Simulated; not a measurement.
# Sr_Mg (+1) in a 54-atom cell of MgO (Fm-3m), part 2 of 2

One charge state (+1) of a substitutional impurity in MgO (Fm-3m), run in a cell of 54 host atoms with 1 Mg taken out and 1 Sr put in.

Plane-wave PAW DFT, r2SCAN; relaxation and single points of a defect supercell at fixed charge in a uniform background.

So far: The starting structure; Geometry, r2SCAN.

**2. Geometry, r2SCAN (continued)**

Level of this step: plane-wave PAW DFT, r2SCAN; relaxation of all atoms of a defect supercell at fixed charge in a uniform background; PAW set soft_1.

The steps of the relaxation:

| step | energy less that of the first step (eV) | largest force component (eV/Å) |
| --- | --- | --- |
| 1 | 0.0000 | 4.6239 |
| 2 | -2.6188 | 1.0966 |
| 3 | -3.0395 | 0.0939 |
| 4 | -2.9145 | 0.4203 |
| 5 | -3.0442 | 0.0184 |

Relaxation step 4 was tried and not accepted.

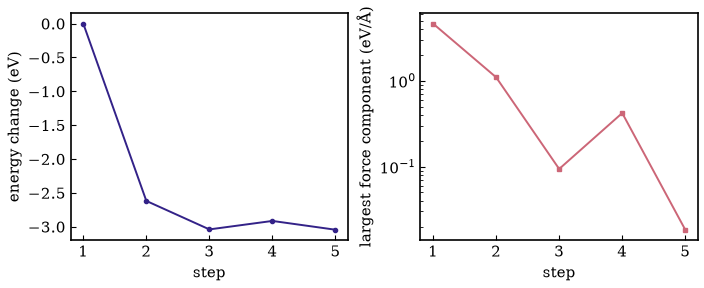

Energy and largest force along the relaxation.

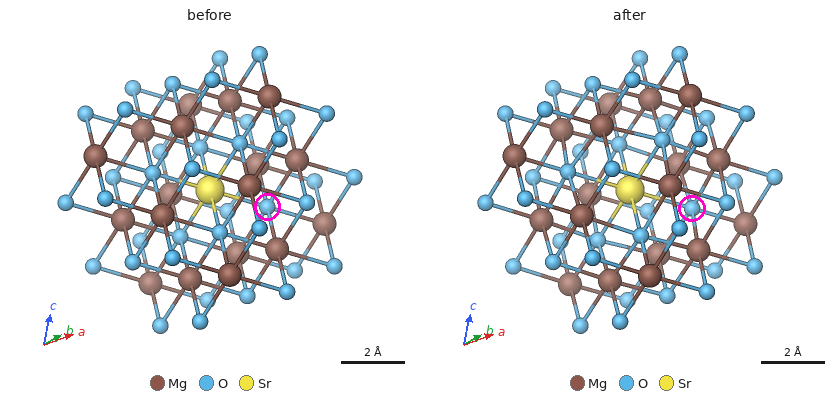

Before and after: the atoms that start within 5 Å of the centre. O50, which moves most, is ringed if it is among them.

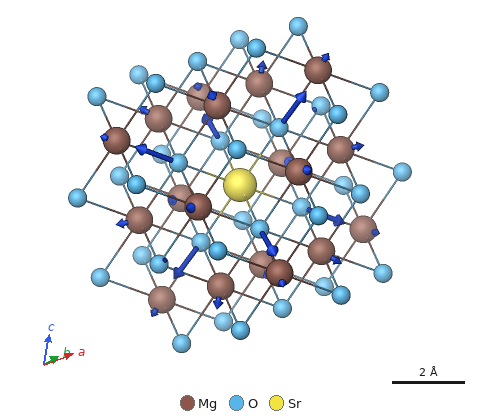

Displacements in the relaxation from the typed sites near the centre, exaggerated, the mean shift taken out; the longest in the cell stands for 0.18 Å.

The atoms that moved most (Å, from the sites as typed, ahead of the random displacement, the mean shift of all atoms taken out):

| atom | dx | dy | dz | length |
| --- | --- | --- | --- | --- |
| O50 | 0.000 | -0.002 | 0.178 | 0.178 |
| O28 | 0.001 | 0.002 | -0.177 | 0.177 |
| O34 | 0.170 | -0.015 | -0.001 | 0.171 |
| O44 | -0.170 | 0.013 | 0.001 | 0.170 |
| O46 | -0.016 | 0.169 | -0.004 | 0.170 |
| O32 | 0.015 | -0.169 | 0.003 | 0.170 |
| Mg53 | 0.038 | 0.036 | 0.000 | 0.052 |
| Mg49 | -0.037 | -0.035 | 0.001 | 0.051 |

The largest force component ends at 0.0184 eV/Å, within the tolerance of 0.02 eV/Å. The energy fell by 3.04 eV, counted from the randomly displaced start.

Neighbours of Sr51 at the end:

| atom | distance (Å) |
| --- | --- |
| O46 | 2.273 |
| O44 | 2.274 |
| O32 | 2.274 |
| O34 | 2.274 |
| O50 | 2.281 |
| O28 | 2.282 |
| Mg9 | 3.021 |
| Mg47 | 3.022 |
| Mg37 | 3.022 |
| Mg35 | 3.022 |
| Mg21 | 3.022 |
| Mg13 | 3.022 |
| Mg45 | 3.023 |
| Mg39 | 3.024 |
| Mg15 | 3.024 |
| Mg33 | 3.024 |

**3. Single point**

Defect states can disperse in a cell of this size, so the energy is taken again at a 2×2×2 shifted mesh, on the relaxed structure. This run also reports how far each state near the gap is spread, and the spin density at the nuclei.

The sampling is now a 2×2×2 shifted mesh.

File qp1_M1.point/input.yaml:

```yaml
crystal:
  checkpoint: "../qp1_M1.relax.run"
  host: checkpoint
total_charge: 1
basis:
  ecutwfc: 500
  xc_grid: 2
hamiltonian:
  xc: r2scan
  pseudopotentials: { kind: paw, paw: { folder: soft_1 } }
kpoints:
  mp_grid: { grid: [2, 2, 2], shift: [0.5, 0.5, 0.5] }
magnetization:
  spin_polarized: true
  initial_magnetization: 1
  spin_locking: { lock_magnetization: hard }
scf:
  occupations: { method: fermi_dirac, width: 0.01 }
  max_iter: 60
output:
  forces: true
  eigenvalues: true
  charged_corrections:
    epsilon: 3.24
    static_epsilon: 10.37
    defect_position: [0.666667, 0.666667, 0.333333]
  eigenstates: { localisation: true }
  populations: true
  efg: {}
checkpoint:
  read: "../qp1_M1.relax.run"
  write: "../qp1_M1.point.run"
  compress: false
  write_wavefunctions: false
  write_every: 100000
```

On the command line:

```
$ dft run input.yaml --threads 4 --pin off --max-ram 7536MiB --backend cpu --events-out ev --progress --plain --runs-dir out
```

Numbers of over 12 decimals in the logs are rounded to 6 here.

What it wrote:

```text
[...]
crystal.checkpoint: the structure is that of <dir>, a `relax` run, at its step 5: its result, under r2scan at a charge of 1 e; 54 atoms read, 0 with a starting moment; crystal.structure_sha256 for this input is
Sr: output.efg is read without spin–orbit coupling, which moves field gradients at and beside such atoms by some per cent and up to a factor of two; PAW files take it under magnetization.noncollinear and magnetization.spin_orbit
[...]
Crystal: 54 atoms, lattice volume = 502.776 Å³
Basis set: ecut = 500 eV, 12675 PW (Γ), exchange–correlation on 144×144×144 points (8 copies of the dense FFT grid, shifted against one another)
Bands: 270, of which v1, the nominal top of the filled ones, is band 216 counted from 1 (215 counted from 0)
Symmetry: 1 space group operations
[...]
k-points: 4 of 8 (time reversal used)
[...]
Stability of the state it starts from, as read at its close in the collinear treatment: not read, because the mixer in use, unlike msr1, does not test its closes by its own steps (another_mixer); its run was given moments
Starting moments: Σ|m| = 1 μB on 54 of 54 sites; this step starts from the density that it was given
[...]
SCF iter  14: F=-69088.419170 eV  HF=-69088.419170 eV  |F-HF|=4.26e-9  |Δ(HF+E_count)|=   1.72e-8  Δρ=1.02e-6 (↑9.47e-7 ↓1.02e-6)  dr2=1.05e-8  dr2_τ=2.14e-10  dr2_m=2.18e-10  M=1.000 μB ∫|m|=1.140 μB  ethr=7.95e-12  ⟨swp⟩=3.2  Hψ=4584  notcnv=0
SCF 1 converged in 14 iterations: F = -69088.419170 eV  dr2 = 1.05e-8
[...]
this state was not tested for a lower state beside it, because the mixer in use, unlike msr1, does not test its closes by its own steps (another_mixer; see scf.mixing.algorithm and scf.lower_state_search)
SCF converged after 14 iterations
Magnetization: 1.0000 μB (216.0000 up, 215.0000 down)
Absolute magnetization: 1.1382 μB (∫|ρ↑−ρ↓|, with the PAW one-centre terms)
[...]
Per-site moments (μB) at R_I (Å): [(0.000159034, 0.808017), (0.045657, 0.854894), (-0.000306952, 0.865948), [... 51 left out ...]
Free energy (F): -69088.419170 eV
[...]
Internal energy: -69088.414698 eV  (E = F + TS)
E sigma→0 (E₀):  -69088.416934 eV
Entropy (-TS):   -0.004472 eV (-0.083 meV/atom)
Fermi energy:    7.917387 (↑ 11.073701, ↓ 7.917387) eV
[...]
--- Forces (eV/Å), atoms counted from 1 ---
  atom   1  Mg     0.00233574    -0.00495995     0.11970870
  atom   2  O     -0.00053151     0.00694235    -0.00232049
  [... 12 atoms left out ...]
  atom  15  Mg    -0.00880616     0.05968859     0.00812607
  [... 12 atoms left out ...]
  atom  28  O      0.01926394     0.00691228     0.13939791
  [... 3 atoms left out ...]
  atom  32  O     -0.07035578     0.05677266     0.01021725
  [... 1 atom left out ...]
  atom  34  O     -0.06330582     0.06938195    -0.02141960
  [... 2 atoms left out ...]
  atom  37  Mg    -0.02860697    -0.08244540     0.01562582
  [... 1 atom left out ...]
  atom  39  Mg     0.07082595    -0.00187368     0.01704429
  [... 4 atoms left out ...]
  atom  44  O      0.06289875    -0.06367219     0.02243378
  [... 1 atom left out ...]
  atom  46  O      0.07905608    -0.04559743    -0.00438007
  [... 3 atoms left out ...]
  atom  50  O     -0.02036001    -0.00938643    -0.13801019
  atom  51  Sr     0.00604025    -0.00635374     0.00060350
  [... 3 atoms left out ...]
  max |Σ_I F_I| component: 1.32e-2 eV/Å
--- PAW observables at the nuclei: V_zz in 10²¹ V/m², potentials from the cell's mean, atoms counted from 1 ---
  [... 28 lines on atoms farther from the defect left out ...]
  atom  15  Mg V_zz =    +0.478537   η = 0.4229   by run symmetry: allowed
            electrostatic potential = -1105.989795 V   contact ρ = 7811.534829 e/Å³   contact ρ_s (e/Å³): all electrons -0.027678, valence -0.026705
  [... 24 lines on atoms farther from the defect left out ...]
  atom  28  O  V_zz =    -2.570802   η = 0.0959   by run symmetry: allowed
[...]
atom  32  O  V_zz =    -1.716038   η = 0.0866   by run symmetry: allowed
[...]
atom  34  O  V_zz =    -1.827473   η = 0.0953   by run symmetry: allowed
[...]
atom  37  Mg V_zz =    +0.465734   η = 0.5776   by run symmetry: allowed
[...]
atom  39  Mg V_zz =    +0.472153   η = 0.4811   by run symmetry: allowed
[...]
atom  44  O  V_zz =    -1.833678   η = 0.0843   by run symmetry: allowed
[...]
atom  46  O  V_zz =    -1.719614   η = 0.0971   by run symmetry: allowed
[...]
atom  50  O  V_zz =    -2.568842   η = 0.0925   by run symmetry: allowed
[...]
atom  51  Sr V_zz =    -2.952201   η = 0.1698   by run symmetry: allowed
[...]
--- Charged-cell corrections in eV (Makov–Payne, q = +1.000 e, ε = 3.240 of the electrons, 10.370 with the ions) ---
[...]
E_corr1          = +0.807157  (monopole, q²α_M/2εL)
  F Makov-Payne    = n/a  (the rows are of the electrons' constant alone; dft place-levels tells what screens the charge)
[...]
--- Band table (eV; the first three rows and the last of 8) ---
[...]
[... further k-points left out ...]
--- Löwdin populations: 54 sites ---
  site symbol       q [e]    m [muB]
     0     Mg      8.4278    -0.0019
     1      O      7.3955     0.0501
  [... 12 atoms left out ...]
    14     Mg      8.4341    -0.0017
  [... 12 atoms left out ...]
    27      O      7.3800     0.0620
  [... 3 atoms left out ...]
    31      O      7.3598     0.0946
  [... 1 atom left out ...]
    33      O      7.3623     0.0905
  [... 2 atoms left out ...]
    36     Mg      8.4339    -0.0017
  [... 1 atom left out ...]
    38     Mg      8.4341    -0.0017
  [... 4 atoms left out ...]
    43      O      7.3628     0.0898
  [... 1 atom left out ...]
    45      O      7.3594     0.0951
  [... 3 atoms left out ...]
    49      O      7.3798     0.0622
    50     Sr      8.2523     0.0115
  [... 3 atoms left out ...]
  spilling = 0.008770 (of n_electrons = 431.000000)
```

Elapsed: 2.4 min, on 4 threads of Arm Neoverse V2, shared host; peak memory 3.9 GiB.

Under r2SCAN at a 2×2×2 shifted mesh the largest force component on this structure is 0.14 eV/Å, so it isn't at rest in these settings.

From eigenstates.tsv, first k-point; energies on the run's zero. The participation number counts the atoms that a state is spread over, of 54; bands count from 0.

| spin | band | energy (eV) | occupation | participation | largest share on | share |
| --- | --- | --- | --- | --- | --- | --- |
| down | 208 | 7.523 | 1.00 | 22.4 | O36 | 0.06 |
| down | 209 | 7.657 | 1.00 | 22.0 | O28 | 0.08 |
| down | 210 | 7.662 | 1.00 | 28.8 | O20 | 0.05 |
| down | 211 | 7.663 | 1.00 | 30.1 | O54 | 0.05 |
| down | 212 | 7.721 | 1.00 | 21.2 | O50 | 0.10 |
| down | 213 | 7.724 | 1.00 | 21.6 | O34 | 0.08 |
| down | 214 | 8.019 | 0.00 | 24.4 | O50 | 0.08 |
| down | 215 | 8.041 | 0.00 | 22.6 | O46 | 0.08 |
| down | 216 | 14.261 | 0.00 | 53.3 | O26 | 0.02 |
| down | 217 | 16.054 | 0.00 | 6.9 | Sr51 | 0.35 |
| down | 218 | 16.152 | 0.00 | 9.8 | Sr51 | 0.29 |
| up | 210 | 7.566 | 1.00 | 22.9 | O34 | 0.10 |
| up | 211 | 7.589 | 1.00 | 29.4 | O50 | 0.05 |
| up | 212 | 7.591 | 1.00 | 28.6 | O20 | 0.05 |
| up | 213 | 7.599 | 1.00 | 16.6 | O50 | 0.13 |
| up | 214 | 7.898 | 1.00 | 29.7 | O4 | 0.04 |
| up | 215 | 7.903 | 1.00 | 29.2 | O28 | 0.05 |
| up | 216 | 14.239 | 0.00 | 53.3 | O26 | 0.02 |
| up | 217 | 16.043 | 0.00 | 6.9 | Sr51 | 0.35 |
| up | 218 | 16.134 | 0.00 | 10.0 | Sr51 | 0.28 |
| up | 219 | 16.145 | 0.00 | 5.7 | Sr51 | 0.39 |
| up | 220 | 16.164 | 0.00 | 31.7 | Sr51 | 0.12 |

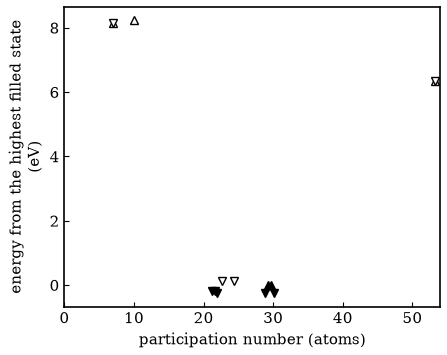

States next to the filling edge at the first k-point: energy against spread. Filled marks are occupied, open marks empty; triangles up and down are the spins.

Löwdin populations of the atoms near the centre, and their excess over far atoms of the same element, which can also hold differences between inequivalent host sites (the log counts sites from 0):

| atom | distance from the centre (Å) | electrons | excess |
| --- | --- | --- | --- |
| Sr51 | 0.01 | 8.252 | - |
| O46 | 2.27 | 7.359 | -0.047 |
| O34 | 2.27 | 7.362 | -0.044 |
| O32 | 2.28 | 7.360 | -0.046 |
| O44 | 2.28 | 7.363 | -0.043 |
| O50 | 2.28 | 7.380 | -0.026 |
| O28 | 2.29 | 7.380 | -0.026 |
| Mg39 | 3.02 | 8.434 | 0.004 |

The largest moments in the atoms' spheres: O46 0.08, O32 0.08, O34 0.08, O44 0.08, O50 0.05, O28 0.05 μB.

Isotropic hyperfine couplings from the contact spin densities (Fermi contact term with core polarisation, no dipolar part), the largest:

| atom | isotope | distance from the centre (Å) | contact spin density (e/Å³) | A (MHz) |
| --- | --- | --- | --- | --- |
| O46 | 17O | 2.27 | 0.0788 | -7.1 |
| O32 | 17O | 2.28 | 0.0785 | -7.0 |
| O34 | 17O | 2.27 | 0.0745 | -6.7 |
| O44 | 17O | 2.28 | 0.0740 | -6.6 |
| Sr51 | 87Sr | 0.01 | -0.168 | 4.8 |
| O50 | 17O | 2.28 | 0.0488 | -4.4 |
| O28 | 17O | 2.29 | 0.0486 | -4.4 |
| O4 | 17O | 4.70 | 0.0398 | -3.6 |
| O2 | 17O | 4.71 | 0.0389 | -3.5 |
| O42 | 17O | 4.70 | 0.0290 | -2.6 |

From the caveats of place-levels on the r2SCAN run of this state at a 2×2×2 shifted mesh, each cut to its opening words:

- charge +1 (1 μB): it parts from the run at its places by a charge that spreads by about 2.4 Å along one vector (1.3 Å or more is wide), by its potential at epsilon 3.24, taken [...]
- charge +1 (1 μB): a band-filling correction moves a carrier to the host's band edge, which changes its energy by -0.200 eV
- charge +1 (1 μB): its alignment with the host at atomic sites is doubtful: the cell is too small to show whether the defect's potential has decayed: take a larger one
- charge +1 (1 μB): flagged: stability check not made

**4. What came out**

| Quantity | Value |
| --- | --- |
| charge | +1 |
| total moment | 1.00 μB, locked in the input |
| energy gained in the first finished relaxation of this state as set up | 3.04 eV, from the randomly displaced start |
| largest displacement from the ideal sites | 0.18 Å |
| neighbours of Sr51 | O 2.27, O 2.27, O 2.27, O 2.27, O 2.28, O 2.28 Å |
| move of Sr51 off its site | 0.00 Å |
| states at the filling edge | filled in part |
| largest moment in an atom's sphere | 0.08 μB on O46; 3 others come within a tenth of that |

In words: At charge +1 the cell relaxes by 3.04 eV from its start (a figure that depends in part on that start) in its first finished relaxation; after the last one (r2SCAN) atoms stand up to 0.18 Å from the ideal sites. place-levels (r2SCAN) holds charge +1 at 1 μB, and puts (+1/0) at 0.00 eV (with band filling) above the valence top, with a gap of 5.68 eV. The energy fell by 3.044 eV from the randomly displaced start; against the sites as typed, O50 ends farthest off, by 0.18 Å, once the mean shift is taken out. Against a neutral run at the same places, place-levels reads the difference in charge as wide (2.41 Å where it is widest against the cell, wide from 1.26 Å); the carrier so read can be that of either run. Under r2SCAN at a 2×2×2 shifted mesh, some levels at the filling edge are filled in part, under a smearing of 0.01 eV. Under r2SCAN at a 2×2×2 shifted mesh, the place-levels run that reads this state adds a band-filling term of -0.20 eV, which it does where it finds carriers beyond a band edge of the host. Under r2SCAN the spin or a carrier reads as spread out; as far as it is, those hyperfine couplings shrink as the cell grows and aren't those of a centre alone. What this leaves open: the images are only 8.9 Å apart; r2SCAN makes the gap too small and tends to spread out bound carriers; force components of up to 0.14 eV/Å remain in a run at the final settings.

[Logs are printed without paths, hosts, clocks, repeated set-up lines and the standing remarks that a program may print on its own settings, such as how far it seeks lower states.]

[Hosts, paths, dates, database ids (printed as entryN), source tags and the programs' standing remarks are cut or masked in the printed files.]

[A defect's name tells the site on which it was built; relaxed atoms can leave that site.]

[For some hosts the program warned that the k-mesh of the response run may be too coarse for force constants and the static dielectric constant; such warnings are not shown here.]
